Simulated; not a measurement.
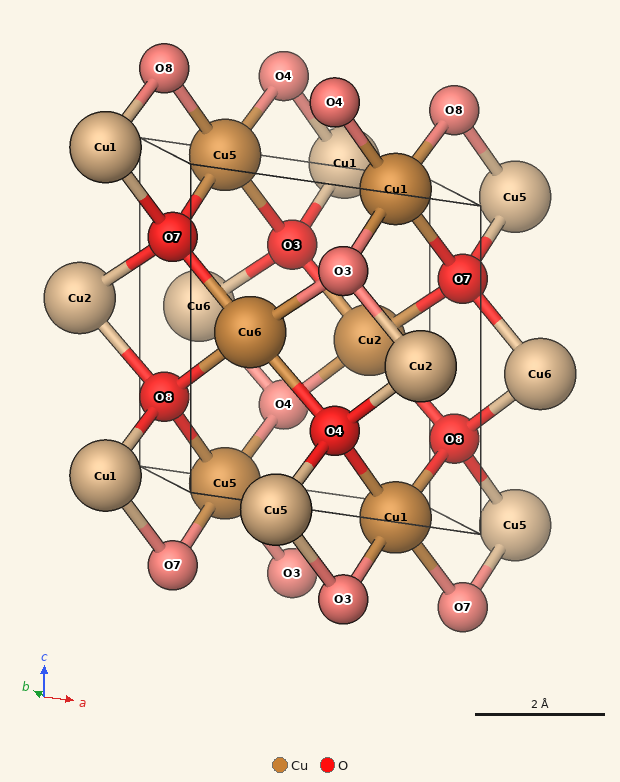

Fig. 1: The structure as given in the input (ball-and-stick view of the cell of the calculation, set on other vectors, seen slightly off an axis; neighbours outside the cell are drawn fainter; atoms are numbered from 1 in the order of the input).

# CuO: single-point calculation (part 1 of 2)

- system: CuO (Cc, 8 atoms in the cell)
- method: DFT PBE+U, scalar-relativistic, plane waves, PAW, Ueff = 7 eV on Cu atom 1 d; Ueff = 7 eV on Cu atom 2 d; Ueff = 7 eV on Cu atom 5 d; Ueff = 7 eV on Cu atom 6 d, spin-polarised

The structure derives from an entry of the Crystallography Open Database. It belongs to a series of runs on one base structure; here: random orbitals: harmonics, high filling. Figures and captions count atoms from 1; the log counts them from 0 in places.

## Input
```yaml
crystal:
  lattice:
    - [4.68929952, 0.0, 0.0]
    - [4.68929952, 3.42679964, 0.0]
    - [-0.86054991, 0.0, 5.05943948]
  atoms:
    - { symbol: Cu, position: [0.0032, 0.2468, 0.0], spin: 1.0 }
    - { symbol: Cu, position: [0.4968, 0.7532, 0.5], spin: 1.0 }
    - { symbol: O, position: [0.5714, 0.9171, 0.2537] }
    - { symbol: O, position: [0.4056, 0.0829, 0.7537] }
    - { symbol: Cu, position: [0.0032, 0.7468, 0.0], spin: -1.0 }
    - { symbol: Cu, position: [0.4968, 0.2532, 0.5], spin: -1.0 }
    - { symbol: O, position: [0.5714, 0.4171, 0.2537] }
    - { symbol: O, position: [0.4056, 0.5829, 0.7537] }
basis:
  ecutwfc: 420
  ecutrho_ratio: 4
kpoints:
  mp_grid: { grid: [7, 7, 4] }
hamiltonian:
  xc: pbe
  hubbard:
    sites:
      - { site: 0, l: d, u_eff: 7.0, starting_ns: [{ spin: up, occupation_matrix: s0up }, { spin: down, occupation_matrix: s0down }] }
      - { site: 1, l: d, u_eff: 7.0, starting_ns: [{ spin: up, occupation_matrix: s1up }, { spin: down, occupation_matrix: s1down }] }
      - { site: 4, l: d, u_eff: 7.0, starting_ns: [{ spin: up, occupation_matrix: s4up }, { spin: down, occupation_matrix: s4down }] }
      - { site: 5, l: d, u_eff: 7.0, starting_ns: [{ spin: up, occupation_matrix: s5up }, { spin: down, occupation_matrix: s5down }] }
    occupation_matrices:
      s0up:
        matrix:
          - [0.97, 0.0, 0.0, 0.0, 0.0]
          - [0.0, 0.97, 0.0, 0.0, 0.0]
          - [0.0, 0.0, 0.97, 0.0, 0.0]
          - [0.0, 0.0, 0.0, 0.97, 0.0]
          - [0.0, 0.0, 0.0, 0.0, 0.97]
      s0down:
        matrix:
          - [0.02, 0.0, 0.0, 0.0, 0.0]
          - [0.0, 0.97, 0.0, 0.0, 0.0]
          - [0.0, 0.0, 0.97, 0.0, 0.0]
          - [0.0, 0.0, 0.0, 0.97, 0.0]
          - [0.0, 0.0, 0.0, 0.0, 0.97]
      s1up:
        matrix:
          - [0.97, 0.0, 0.0, 0.0, 0.0]
          - [0.0, 0.97, 0.0, 0.0, 0.0]
          - [0.0, 0.0, 0.97, 0.0, 0.0]
          - [0.0, 0.0, 0.0, 0.97, 0.0]
          - [0.0, 0.0, 0.0, 0.0, 0.97]
      s1down:
        matrix:
          - [0.97, 0.0, 0.0, 0.0, 0.0]
          - [0.0, 0.02, 0.0, 0.0, 0.0]
          - [0.0, 0.0, 0.97, 0.0, 0.0]
          - [0.0, 0.0, 0.0, 0.97, 0.0]
          - [0.0, 0.0, 0.0, 0.0, 0.97]
      s4up:
        matrix:
          - [0.97, 0.0, 0.0, 0.0, 0.0]
          - [0.0, 0.97, 0.0, 0.0, 0.0]
          - [0.0, 0.0, 0.97, 0.0, 0.0]
          - [0.0, 0.0, 0.0, 0.02, 0.0]
          - [0.0, 0.0, 0.0, 0.0, 0.97]
      s4down:
        matrix:
          - [0.97, 0.0, 0.0, 0.0, 0.0]
          - [0.0, 0.97, 0.0, 0.0, 0.0]
          - [0.0, 0.0, 0.97, 0.0, 0.0]
          - [0.0, 0.0, 0.0, 0.97, 0.0]
          - [0.0, 0.0, 0.0, 0.0, 0.97]
      s5up:
        matrix:
          - [0.97, 0.0, 0.0, 0.0, 0.0]
          - [0.0, 0.02, 0.0, 0.0, 0.0]
          - [0.0, 0.0, 0.97, 0.0, 0.0]
          - [0.0, 0.0, 0.0, 0.97, 0.0]
          - [0.0, 0.0, 0.0, 0.0, 0.97]
      s5down:
        matrix:
          - [0.97, 0.0, 0.0, 0.0, 0.0]
          - [0.0, 0.97, 0.0, 0.0, 0.0]
          - [0.0, 0.0, 0.97, 0.0, 0.0]
          - [0.0, 0.0, 0.0, 0.97, 0.0]
          - [0.0, 0.0, 0.0, 0.0, 0.97]
    ns_hold: { iters: 12 }
scf:
  occupations: { method: gaussian, width: 0.05 }
  lower_state_search: "off"
  max_iter: 150
output:
  forces: true
  stress: true
  eigenvalues: true
  populations: true
  hubbard:
    sites:
      - { site: 0, l: d }
      - { site: 1, l: d }
      - { site: 4, l: d }
      - { site: 5, l: d }
  write_density: true
  write_potential: true
  elf: true
  volumetric_format: npy
magnetization:
  spin_polarized: true
```

Command:
```bash
dft run input.yaml --threads 4 --pin off --max-ram 6144MiB --backend cpu --events-out ev --progress --plain --runs-dir out
```

## The program's output
```
Warning: crystal.symmetry: narrowed to the stabiliser of the occupation matrices — unitary ops 2 → 1, anti-unitary 2 → 0; lowered by the specified shells (site 0, l: d), (site 1, l: d), (site 4, l: d), (site 5, l: d); largest admitted image defect 4.4e-16, smallest excluded 9.5e-1 — at a splitting's scale: the group the occupation matrices' own texture admits
Cu: projections on atomic orbitals take those of the free atom [Ne] 3s2 3p6 3d10 4s1, of charge +0.00 (hamiltonian.pseudopotentials.projection_atoms); the dataset's partial waves leave at most 2.0e-6 of an orbital's norm unspanned inside its sphere
O: projections on atomic orbitals take those of the free atom [He] 2s2 2p4, of charge +0.00 (hamiltonian.pseudopotentials.projection_atoms); the dataset's partial waves leave at most 1.9e-8 of an orbital's norm unspanned inside its sphere
Engine: dft, aarch64-unknown-linux-gnu
Pseudopotentials: kind: paw
Pseudopotential: Cu, paw, valence charge 19, recommended cutoff 420 eV (normal), Cu.paw
Pseudopotential: O, paw, valence charge 6, recommended cutoff 420 eV (normal), O.paw
Functional definition: PBE
  parameter kappa = 0.804
  parameter beta = 0.06672455060314922
  exchange = pbe_x(kappa = kappa, mu = beta*pi^2/3)
  correlation = pbe_c(beta = beta)
Crystal: 8 atoms, lattice volume = 81.302 Å³
Basis set: ecut = 420 eV, 1595 PW (Γ), exchange–correlation on 64×80×72 points (8 copies of the dense FFT grid, shifted against one another)
Bands: 63, of which v1, the nominal top of the filled ones, is band 50 counted from 1 (49 counted from 0)
Symmetry: 1 space group operations
k-points: 99 of 196 (time reversal used)
Non-local potential: Cu, projectors of the file, l = 0: 3, l = 1: 2, l = 2: 3, l = 3: 1
Non-local potential: O, projectors of the file, l = 0: 2, l = 1: 2, l = 2: 1
PAW form: soft (Blöchl's): semilocal exchange-correlation on the pseudo side does not see the compensation charge
PAW one-centre angular grid: Cu, 590 points (default); XC on 64 Gauss nodes
PAW one-centre angular grid: O, 110 points (default); XC on 64 Gauss nodes
Initial density: superposition of atomic densities (chi_scale 0.1, normalization cell, long waves kept (reshape's long-wave potential 0.00 eV rms))
Starting moments: Σ|m| = 4 μB on 4 of 8 sites
Initial wavefunctions: pseudopotential atomic-orbital guess
Functional: x = pbe(κ = 0.804, μ = 0.2195149727645171), c = pbe(β = 0.06672455060314922)
SCF iter   1: F=—  HF=-28753.948639 eV  |F-HF|=—  |Δ(HF+E_count)|=         —  Δρ=6.51e-2 (↑6.36e-2 ↓6.51e-2)  dr2=5.40e0  dr2_m=9.12e-1  M=0.000 μB ∫|m|=3.820 μB  β_m=0.30  ethr=3.10e-3  ⟨swp⟩=5.0  Hψ=39775  notcnv=0  defer=160
preconditioner: auto → Resta (q_TF=auto, 2.824 Å⁻¹)  ε∞=6.4  [insulator: Δε(μ)=1.067 eV  Ē_g=14.619 eV  σ=0.050 eV  W_gap=1.00  n_scr=34 (ndim 8)  ℏωp=34.0 eV  f_vac=0.000  D(μ)=0.00/eV (n_scr^D=0)  ε∞_Penn≈6.4]
spin=Collinear: Resta preconditioning applied to the charge; magnetization (m = ρ↑ − ρ↓) channel mixes plain (no charge-response kernel on spin).
SCF iter   2: F=—  HF=-28753.980093 eV  |F-HF|=—  |Δ(HF+E_count)|=   3.15e-2  Δρ=4.08e-2 (↑3.89e-2 ↓4.08e-2)  dr2=1.51e0  dr2_m=4.28e-1  M=0.000 μB ∫|m|=3.707 μB  β_m=0.30  ethr=3.10e-3  ⟨swp⟩=2.7  Hψ=21140  notcnv=0  defer=1338
SCF iter   3: F=—  HF=-28754.125107 eV  |F-HF|=—  |Δ(HF+E_count)|=   1.45e-1  Δρ=2.35e-2 (↑2.30e-2 ↓2.35e-2)  dr2=3.32e-1  dr2_m=2.15e-1  M=-0.000 μB ∫|m|=3.625 μB  β_m=0.30  ethr=1.51e-3  ⟨swp⟩=2.2  Hψ=15843  notcnv=0  defer=1338
SCF iter   4: F=—  HF=-28754.193158 eV  |F-HF|=—  |Δ(HF+E_count)|=   6.81e-2  Δρ=1.32e-2 (↑1.32e-2 ↓1.30e-2)  dr2=2.94e-2  dr2_m=1.14e-1  M=-0.000 μB ∫|m|=3.596 μB  β_m=0.30  ethr=3.32e-4  ⟨swp⟩=3.1  Hψ=25528  notcnv=0  defer=1260
SCF iter   5: F=—  HF=-28754.257817 eV  |F-HF|=—  |Δ(HF+E_count)|=   6.47e-2  Δρ=9.36e-3 (↑9.36e-3 ↓8.97e-3)  dr2=4.80e-3  dr2_m=5.84e-2  M=0.000 μB ∫|m|=3.616 μB  β_m=1.00  ethr=2.94e-5  ⟨swp⟩=2.0  Hψ=19343  notcnv=0  defer=1260
SCF iter   6: F=—  HF=-28754.298566 eV  |F-HF|=—  |Δ(HF+E_count)|=   4.07e-2  Δρ=1.82e-3 (↑1.68e-3 ↓1.82e-3)  dr2=3.65e-3  dr2_m=8.03e-4  M=-0.000 μB ∫|m|=3.666 μB  β_m=1.00  ethr=4.80e-6  ⟨swp⟩=2.0  Hψ=22466  notcnv=0  defer=1260
SCF iter   7: F=—  HF=-28754.323162 eV  |F-HF|=—  |Δ(HF+E_count)|=   2.46e-2  Δρ=2.73e-3 (↑2.44e-3 ↓2.73e-3)  dr2=1.19e-2  dr2_m=6.17e-4  M=-0.000 μB ∫|m|=3.640 μB  β_m=0.30  ethr=3.65e-6  ⟨swp⟩=2.0  Hψ=22313  notcnv=0  defer=1260
SCF iter   8: F=—  HF=-28754.332862 eV  |F-HF|=—  |Δ(HF+E_count)|=   9.70e-3  Δρ=7.06e-4 (↑6.33e-4 ↓7.06e-4)  dr2=1.07e-3  dr2_m=1.03e-4  M=-0.000 μB ∫|m|=3.669 μB  β_m=1.00  ethr=3.65e-6  ⟨swp⟩=2.0  Hψ=23699  notcnv=0  defer=1260
SCF iter   9: F=—  HF=-28754.338614 eV  |F-HF|=—  |Δ(HF+E_count)|=   5.75e-3  Δρ=4.27e-4 (↑3.98e-4 ↓4.27e-4)  dr2=4.66e-4  dr2_m=1.02e-6  M=-0.000 μB ∫|m|=3.669 μB  β_m=1.00  ethr=1.07e-6  ⟨swp⟩=2.3  Hψ=19725  notcnv=0  defer=1260
SCF iter  10: F=—  HF=-28754.341731 eV  |F-HF|=—  |Δ(HF+E_count)|=   3.12e-3  Δρ=1.31e-4 (↑1.25e-4 ↓1.31e-4)  dr2=1.01e-5  dr2_m=7.09e-6  M=-0.000 μB ∫|m|=3.666 μB  β_m=0.30  ethr=4.66e-7  ⟨swp⟩=2.0  Hψ=20908  notcnv=0  defer=1260
Mixer restart at iter 10: flushing history
spin-set hold released at iteration 10 (site moments contracting): the magnetisation degrees of freedom join the quasi-Newton model from the next iteration; the mixer history was flushed
SCF iter  11: F=—  HF=-28754.343383 eV  |F-HF|=—  |Δ(HF+E_count)|=   1.65e-3  Δρ=1.66e-4 (↑1.21e-4 ↓1.66e-4)  dr2=3.88e-5  dr2_m=1.85e-6  M=-0.000 μB ∫|m|=3.668 μB  β_m=0.65  ethr=1.01e-8  ⟨swp⟩=2.0  Hψ=21117  notcnv=0  defer=1260
SCF iter  12: F=—  HF=-28754.345166 eV  |F-HF|=—  |Δ(HF+E_count)|=   1.78e-3  Δρ=3.04e-4 (↑3.04e-4 ↓1.92e-4)  dr2=1.10e-4  dr2_m=5.55e-6  M=0.000 μB ∫|m|=3.668 μB  β_m=0.55  ethr=1.01e-8  ⟨swp⟩=3.0  Hψ=26922  notcnv=0  defer=1260
SCF iter  13: F=—  HF=-28754.345134 eV  |F-HF|=—  |Δ(HF+E_count)|=   3.27e-5  Δρ=1.21e-4 (↑1.21e-4 ↓9.66e-5)  dr2=2.28e-5  dr2_m=2.37e-6  M=-0.000 μB ∫|m|=3.670 μB  β_m=0.55  ethr=1.01e-8  ⟨swp⟩=2.0  Hψ=21132  notcnv=0  defer=1260
Mixer restart at iter 13: flushing history
SCF iter  14: F=—  HF=-28754.363305 eV  |F-HF|=—  |Δ(HF+E_count)|=         —  Δρ=2.47e-4 (↑2.47e-4 ↓1.51e-4)  dr2=3.41e-5  dr2_m=1.80e-5  M=-0.000 μB ∫|m|=3.667 μB  β_m=0.55  ethr=1.01e-8  ⟨swp⟩=2.0  Hψ=13293  notcnv=0  defer=1260
SCF iter  15: F=—  HF=-28755.310345 eV  |F-HF|=—  |Δ(HF+E_count)|=   9.47e-1  Δρ=2.19e-2 (↑2.19e-2 ↓1.20e-2)  dr2=3.69e-1  dr2_m=1.13e-1  M=0.000 μB ∫|m|=3.407 μB  β_m=0.06  ethr=1.01e-8  ⟨swp⟩=4.1  Hψ=27956  notcnv=0  defer=1260
SCF iter  16: F=—  HF=-28755.381045 eV  |F-HF|=—  |Δ(HF+E_count)|=   7.07e-2  Δρ=2.19e-2 (↑2.19e-2 ↓1.19e-2)  dr2=3.55e-1  dr2_m=1.17e-1  M=0.000 μB ∫|m|=3.396 μB  β_m=0.03  ethr=1.01e-8  ⟨swp⟩=3.0  Hψ=29849  notcnv=0  defer=1256
SCF iter  17: F=—  HF=-28755.390622 eV  |F-HF|=—  |Δ(HF+E_count)|=   9.58e-3  Δρ=2.14e-2 (↑2.14e-2 ↓1.07e-2)  dr2=3.35e-1  dr2_m=1.06e-1  M=0.001 μB ∫|m|=3.399 μB  β_m=0.16  ethr=1.01e-8  ⟨swp⟩=3.0  Hψ=27765  notcnv=0  defer=1256
SCF iter  18: F=—  HF=-28755.537034 eV  |F-HF|=—  |Δ(HF+E_count)|=   1.46e-1  Δρ=1.57e-2 (↑1.57e-2 ↓7.95e-3)  dr2=1.27e-1  dr2_m=6.97e-2  M=0.000 μB ∫|m|=3.420 μB  β_m=0.22  ethr=1.01e-8  ⟨swp⟩=4.4  Hψ=39740  notcnv=0  defer=1252
SCF iter  19: F=—  HF=-28755.812636 eV  |F-HF|=—  |Δ(HF+E_count)|=   2.76e-1  Δρ=1.69e-2 (↑1.69e-2 ↓7.25e-3)  dr2=1.44e-1  dr2_m=7.46e-2  M=0.001 μB ∫|m|=3.383 μB  β_m=0.49  ethr=1.01e-8  ⟨swp⟩=3.2  Hψ=35247  notcnv=0  defer=1244
SCF iter  20: F=—  HF=-28756.768613 eV  |F-HF|=—  |Δ(HF+E_count)|=   9.56e-1  Δρ=2.24e-2 (↑2.24e-2 ↓1.19e-2)  dr2=3.85e-1  dr2_m=1.14e-1  M=0.002 μB ∫|m|=3.206 μB  β_m=0.19  ethr=1.01e-8  ⟨swp⟩=4.7  Hψ=42209  notcnv=0  defer=1248
SCF iter  21: F=—  HF=-28757.344277 eV  |F-HF|=—  |Δ(HF+E_count)|=   5.76e-1  Δρ=9.69e-3 (↑9.69e-3 ↓8.17e-3)  dr2=7.57e-2  dr2_m=2.52e-2  M=-0.000 μB ∫|m|=3.204 μB  β_m=0.68  ethr=1.01e-8  ⟨swp⟩=5.0  Hψ=45742  notcnv=0  defer=1258
SCF iter  22: F=—  HF=-28758.248980 eV  |F-HF|=—  |Δ(HF+E_count)|=   9.05e-1  Δρ=2.80e-2 (↑2.80e-2 ↓1.33e-2)  dr2=5.62e-1  dr2_m=1.96e-1  M=-0.005 μB ∫|m|=3.136 μB  β_m=0.84  ethr=1.01e-8  ⟨swp⟩=5.0  Hψ=46481  notcnv=0  defer=1259  recentre
SCF iter  23: F=—  HF=-28758.503197 eV  |F-HF|=—  |Δ(HF+E_count)|=   2.54e-1  Δρ=1.69e-2 (↑8.67e-3 ↓1.69e-2)  dr2=2.00e-1  dr2_m=7.25e-2  M=-0.011 μB ∫|m|=3.040 μB  β_m=0.92  ethr=1.01e-8  ⟨swp⟩=4.7  Hψ=45760  notcnv=0  defer=1332
SCF iter  24: F=—  HF=-28758.802838 eV  |F-HF|=—  |Δ(HF+E_count)|=   3.00e-1  Δρ=1.42e-2 (↑1.28e-2 ↓1.42e-2)  dr2=1.56e-1  dr2_m=8.56e-2  M=-0.003 μB ∫|m|=3.077 μB  β_m=0.96  ethr=1.01e-8  ⟨swp⟩=4.4  Hψ=41717  notcnv=0  defer=1330
SCF iter  25: F=—  HF=-28759.553997 eV  |F-HF|=—  |Δ(HF+E_count)|=   7.51e-1  Δρ=2.81e-2 (↑2.81e-2 ↓2.00e-2)  dr2=9.68e-1  dr2_m=1.41e-1  M=-0.000 μB ∫|m|=3.087 μB  β_m=0.85  ethr=1.01e-8  ⟨swp⟩=5.0  Hψ=51957  notcnv=0  defer=1338  recentre
SCF iter  26: F=—  HF=-28759.513429 eV  |F-HF|=—  |Δ(HF+E_count)|=   4.06e-2  Δρ=1.70e-2 (↑1.70e-2 ↓1.09e-2)  dr2=2.59e-1  dr2_m=5.22e-2  M=-0.000 μB ∫|m|=3.028 μB  β_m=0.59  ethr=1.01e-8  ⟨swp⟩=5.0  Hψ=51269  notcnv=0  defer=1340
SCF iter  27: F=—  HF=-28759.700152 eV  |F-HF|=—  |Δ(HF+E_count)|=   1.87e-1  Δρ=2.38e-2 (↑1.12e-2 ↓2.38e-2)  dr2=4.67e-1  dr2_m=1.34e-1  M=0.000 μB ∫|m|=3.223 μB  β_m=0.74  ethr=1.01e-8  ⟨swp⟩=5.1  Hψ=47755  notcnv=0  defer=1340
SCF iter  28: F=—  HF=-28759.680135 eV  |F-HF|=—  |Δ(HF+E_count)|=   2.00e-2  Δρ=1.74e-2 (↑5.32e-3 ↓1.74e-2)  dr2=1.84e-1  dr2_m=7.81e-2  M=0.000 μB ∫|m|=3.182 μB  β_m=0.87  ethr=1.01e-8  ⟨swp⟩=4.1  Hψ=39465  notcnv=0  defer=1334
SCF iter  29: F=—  HF=-28759.734405 eV  |F-HF|=—  |Δ(HF+E_count)|=   5.43e-2  Δρ=1.07e-2 (↑5.98e-3 ↓1.07e-2)  dr2=1.26e-1  dr2_m=1.32e-2  M=0.000 μB ∫|m|=3.180 μB  β_m=0.76  ethr=1.01e-8  ⟨swp⟩=4.0  Hψ=43029  notcnv=0  defer=1334
SCF iter  30: F=—  HF=-28759.727383 eV  |F-HF|=—  |Δ(HF+E_count)|=   7.02e-3  Δρ=5.85e-3 (↑4.00e-3 ↓5.85e-3)  dr2=3.82e-2  dr2_m=7.79e-3  M=0.000 μB ∫|m|=3.139 μB  β_m=0.88  ethr=1.01e-8  ⟨swp⟩=4.2  Hψ=39563  notcnv=0  defer=1332
SCF iter  31: F=—  HF=-28759.732468 eV  |F-HF|=—  |Δ(HF+E_count)|=   5.09e-3  Δρ=4.96e-3 (↑3.45e-3 ↓4.96e-3)  dr2=2.56e-2  dr2_m=3.50e-3  M=0.000 μB ∫|m|=3.157 μB  β_m=0.75  ethr=1.01e-8  ⟨swp⟩=4.2  Hψ=39414  notcnv=0  defer=1332
SCF iter  32: F=—  HF=-28759.733358 eV  |F-HF|=—  |Δ(HF+E_count)|=   8.89e-4  Δρ=1.80e-3 (↑1.80e-3 ↓1.78e-3)  dr2=4.90e-3  dr2_m=6.94e-4  M=0.000 μB ∫|m|=3.133 μB  β_m=0.87  ethr=1.01e-8  ⟨swp⟩=4.8  Hψ=39129  notcnv=0  defer=1332
SCF iter  33: F=—  HF=-28759.734208 eV  |F-HF|=—  |Δ(HF+E_count)|=   8.50e-4  Δρ=1.49e-3 (↑1.49e-3 ↓1.29e-3)  dr2=3.25e-3  dr2_m=1.86e-4  M=0.000 μB ∫|m|=3.131 μB  β_m=0.73  ethr=1.01e-8  ⟨swp⟩=3.1  Hψ=31823  notcnv=0  defer=1332
SCF iter  34: F=—  HF=-28759.734325 eV  |F-HF|=—  |Δ(HF+E_count)|=   1.17e-4  Δρ=5.78e-4 (↑5.78e-4 ↓3.59e-4)  dr2=3.53e-4  dr2_m=3.01e-5  M=0.000 μB ∫|m|=3.131 μB  β_m=0.80  ethr=1.01e-8  ⟨swp⟩=3.0  Hψ=29103  notcnv=0  defer=1332
SCF iter  35: F=—  HF=-28759.734512 eV  |F-HF|=—  |Δ(HF+E_count)|=   1.87e-4  Δρ=5.16e-4 (↑5.16e-4 ↓4.12e-4)  dr2=3.97e-4  dr2_m=1.93e-5  M=0.000 μB ∫|m|=3.133 μB  β_m=0.65  ethr=1.01e-8  ⟨swp⟩=3.0  Hψ=26770  notcnv=0  defer=1332
SCF iter  36: F=—  HF=-28759.734489 eV  |F-HF|=—  |Δ(HF+E_count)|=   2.27e-5  Δρ=1.68e-4 (↑1.61e-4 ↓1.68e-4)  dr2=4.67e-5  dr2_m=3.42e-6  M=0.000 μB ∫|m|=3.133 μB  β_m=0.66  ethr=1.01e-8  ⟨swp⟩=3.0  Hψ=22226  notcnv=0  defer=1332
SCF iter  37: F=—  HF=-28759.734493 eV  |F-HF|=—  |Δ(HF+E_count)|=   3.69e-6  Δρ=6.23e-5 (↑6.23e-5 ↓4.68e-5)  dr2=4.53e-6  dr2_m=5.88e-7  M=0.000 μB ∫|m|=3.132 μB  β_m=0.71  ethr=1.01e-8  ⟨swp⟩=2.0  Hψ=20844  notcnv=0  defer=1332
SCF iter  38: F=—  HF=-28759.734494 eV  |F-HF|=—  |Δ(HF+E_count)|=   8.42e-7  Δρ=3.59e-5 (↑1.65e-5 ↓3.59e-5)  dr2=1.34e-6  dr2_m=1.65e-7  M=0.000 μB ∫|m|=3.132 μB  β_m=0.85  ethr=4.53e-9  ⟨swp⟩=2.0  Hψ=20384  notcnv=0  defer=1332
SCF iter  39: F=—  HF=-28759.734495 eV  |F-HF|=—  |Δ(HF+E_count)|=   9.15e-7  Δρ=3.25e-5 (↑2.18e-5 ↓3.25e-5)  dr2=1.25e-6  dr2_m=8.72e-8  M=0.000 μB ∫|m|=3.132 μB  β_m=0.73  ethr=1.34e-9  ⟨swp⟩=2.0  Hψ=20844  notcnv=0  defer=1332
SCF iter  40: F=—  HF=-28759.734495 eV  |F-HF|=—  |Δ(HF+E_count)|=   1.29e-7  Δρ=9.93e-6 (↑6.99e-6 ↓9.93e-6)  dr2=1.16e-7  dr2_m=1.63e-8  M=0.000 μB ∫|m|=3.132 μB  β_m=0.87  ethr=1.25e-9  ⟨swp⟩=2.0  Hψ=20844  notcnv=0  defer=1332
SCF iter  41: F=—  HF=-28759.734495 eV  |F-HF|=—  |Δ(HF+E_count)|=   8.66e-8  Δρ=1.11e-5 (↑8.88e-6 ↓1.11e-5)  dr2=1.96e-7  dr2_m=1.30e-8  M=0.000 μB ∫|m|=3.132 μB  β_m=0.87  ethr=1.00e-10  ⟨swp⟩=11.9  Hψ=78478  notcnv=0
SCF iter  42: F=-28759.734495 eV  HF=-28759.734495 eV  |F-HF|=6.36e-8  |Δ(HF+E_count)|=   1.20e-8  Δρ=6.48e-6 (↑6.48e-6 ↓4.75e-6)  dr2=6.46e-8  dr2_m=4.15e-9  M=0.000 μB ∫|m|=3.132 μB  ethr=1.00e-10  ⟨swp⟩=5.0  Hψ=71794  notcnv=0
WARN: hamiltonian.hubbard: on 4 of 8 specified blocks the occupation matrix of this SCF's result fails the test of the specified filling. At site 0 ↓ (sites count from 0 in the list of atoms of the cell that this SCF solves) the least filled combination of the orbitals specified full has occupation 0.425, and the fullest combination of the orbitals specified empty has occupation 0.996; the filling counts as kept where the first is at least 0.75 and exceeds the second by more than 0.25. The same holds at site 1 ↓, site 4 ↑, site 5 ↑. The state of this SCF's result may not hold the specified filling, though these bounds can also misjudge a state that does. This warning does not say which state is lower in energy, or whether the specified filling is a self-consistent state at all; see hamiltonian.hubbard.sites[].starting_ns, Limitations, and scf.initial_density.shell_occupations in the input reference
SCF 1 converged in 42 iterations: F = -28759.734495 eV  dr2 = 6.46e-8
  greatest PAW one-centre occupation: 1.000 electrons in one spin orbital (limit 2), on the Cu atom at site 5 (counted from 0), in its partial waves of l = 0
```

Run time: the run behind this (8 atoms in its input) took 2.8 min of wall time on 4 threads of Arm Neoverse V1, with a peak memory of 1.1 GiB. The host was shared, and the program was a development build.
